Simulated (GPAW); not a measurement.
BeSe (F-43m): how ε∞ follows the gap

The empty bands of BeSe (F-43m) are shifted up rigidly by Δ, and ε∞ is computed for each shift.

Cell: a, b, c = 3.585, 3.585, 3.585 Å (primitive vectors), 2 atoms.

Method: GPAW 26.7.0, PBE, RPA, k-mesh 12×12×12, local fields up to 50 eV, Lorentzian half width 0.15 eV.

Launch of the response step: `OMP_NUM_THREADS=1 python df.py`. The series took 67 s in all, its band step included, on 1 thread of Arm Neoverse V1, with other jobs on the host.

```tsv
Δ (eV)	ε∞
0.00	5.671
0.40	5.434
0.80	5.220
1.20	?
1.60	4.851
2.00	4.692
```

With one effective transition at E₀ and fixed dipole strength, ε∞ − 1 = A/(E₀ + Δ), so 1/(ε∞ − 1) is linear in Δ.

Working, on the rows shown:

| x = Δ (eV) | y = 1/(ε∞ − 1) |
| --- | --- |
| 0 | 0.214087 |
| 0.4 | 0.22553 |
| 0.8 | 0.236967 |
| 1.6 | 0.259673 |
| 2 | 0.270856 |

Means: x̄ = 0.96, ȳ = 0.24142. Σ(x − x̄)(y − ȳ) = 0.07815, Σ(x − x̄)² = 2.752. Slope = 0.07815 / 2.752 = 0.0284; intercept = ȳ − slope · x̄ = 0.21416. Turned back into ε∞, the line misses the rows shown by at most 0.0016.

Problem. What does the fit predict for the withheld row, and how well does it do?

Solution. At x = 1.2 the line gives y = 0.24824, that is 5.028. The run gave 5.027, so the interpolation is off by 0.0014, 0.1 % of the range in the table.

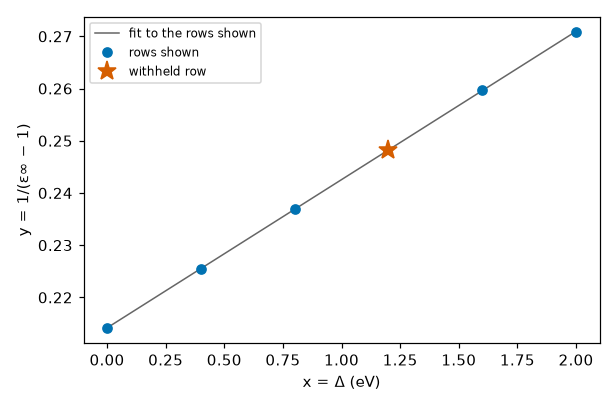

Refitted with all rows, the slope is 0.0284 and the intercept 0.21417. These give E₀ = intercept/slope = 7.5 eV, far above the least direct gap of 4.70 eV: most of the screening comes from transitions well over the edge. Over the first step ε∞ falls by 10 % per eV. The cell comes from an older database entry, whose edges can be off by a per cent or so. Excitons are left out; PBE gaps are as a rule too small. The values come from a sum over the points of one k-mesh and carry its error, which grows as the direct gap shrinks. The local-field cutoff holds few shells of reciprocal vectors for this small cell, so ε∞ can read a few per cent high. Spin-orbit coupling is left out.

[Logs are printed without paths, hosts, clocks, repeated set-up lines and the standing remarks that a program may print on its own settings, such as how far it seeks lower states.]
